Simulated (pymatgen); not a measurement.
# Reading strain from powder lines: LiH₆BrO₇

LiH₆BrO₇ (space group P6₃mc, No. 186); a = 7.872 Å and c = 5.499 Å. Kinematic patterns for Co Kα radiation (1.7903 Å), computed for this cell and for copies with all axes scaled by +0.5 % and +1.0 %.

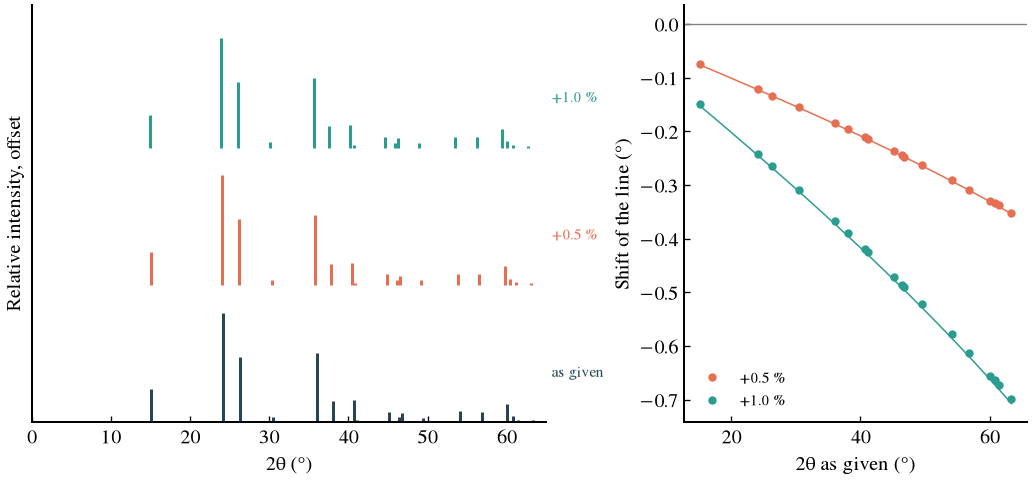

When every axis grows by 1.0 %, (100) at 15.09° moves by −0.15° and (400) at 63.36° by −0.70°. Differentiating Bragg's law gives Δ(2θ) = −2 tan θ · Δd/d (the curves on the right), so the same strain shifts lines at high angles most. That's why lattice constants are best taken from them.

The run (pymatgen, X-ray powder pattern, LiH6BrO7) took 1.2 s on 1 thread of Arm Neoverse V2, shared host.
